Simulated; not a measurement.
Single-point calculation, with input and output: LiBSiH4O

The run: single-point calculation of LiBSiH4O. Method and program: RKS PBE-D4/def2-TZVPP.

The geometry comes from this level: PBE0-D4/def2-TZVP.

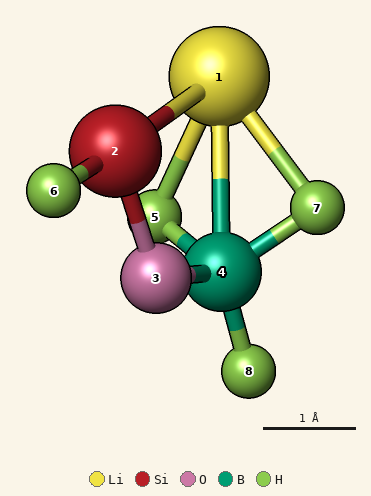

Fig. 1: The structure (ball-and-stick view, seen at a tilt; atoms are numbered from 1 in the order of the input). Sticks mark near contacts.

## Key numbers

- outcome: converged
- total energy: −10865.0665 eV
- mean-field energy: −10864.9254 eV
- dispersion energy: −0.1412 eV
- SCF solution under orbital rotations: stable
- hardware: 2 threads of Arm Neoverse V2, 23 GiB of memory available, shared host
- wall time: 1.8 s (CPU time 3.4 s)
- peak memory: 0.18 GiB

## Input file
```yaml
crystal:
  periodic: [false, false, false]
  atoms:
    - {symbol: Li, position_ang: [-1.495219, -0.363018, 0.932762]}
    - {symbol: Si, position_ang: [0.196193, 1.179209, -0.275965]}
    - {symbol: O, position_ang: [0.729436, -0.277376, -0.673520]}
    - {symbol: B, position_ang: [-0.025102, -1.473186, -0.138755]}
    - {symbol: H, position_ang: [-0.046288, -1.423660, 1.119952]}
    - {symbol: H, position_ang: [1.165109, 2.122678, -0.967778]}
    - {symbol: H, position_ang: [-1.226262, -1.409576, -0.513483]}
    - {symbol: H, position_ang: [0.446619, -2.520584, -0.488571]}
basis:
  gaussian: {orbitals: def2-TZVPP}
hamiltonian: {xc: pbe, dispersion: d4}
```

Launch command:
```bash
dft run in.yaml --threads 2 --pin off --events-out ev --progress --plain --max-ram 4352MiB
```

## What the program printed
```
Functional definition: PBE
  name "PBE"
  cite "Perdew, Burke & Ernzerhof, Phys. Rev. Lett. 77, 3865 (1996) doi:10.1103/PhysRevLett.77.3865"
  parent pbe
  parameter kappa = 0.804
  parameter beta = 0.06672455060314922
  exchange = pbe_x(kappa = kappa, mu = beta*pi^2/3)
  correlation = pbe_c(beta = beta)
989 factors; their error is unknown
mean field evaluation 1: about -10854.1476 eV, gradient 6.9e1 eV
mean field evaluation 2: about -10690.6595 eV, gradient 2.1e2 eV
mean field evaluation 4: about -10863.6234 eV, gradient 2.5e1 eV
mean field evaluation 8: about -10864.9475 eV, gradient 7.4e-2 eV
mean field evaluation 16: about -10864.9253 eV, gradient 2.7e-5 eV
mean field -10864.92530820 eV, -399.2786405653 hartree, gradient 2.7e-5 eV, S^2 0.000000; 0 other end points of the search recorded, 0 dependent functions left out
reference -10864.92536765 eV, -399.2786427502 hartree; 17, 17 occupied and 162, 162 virtual orbitals, 989 factors
Total energy: -10865.06653591 eV, -399.2838305881 hartree
```
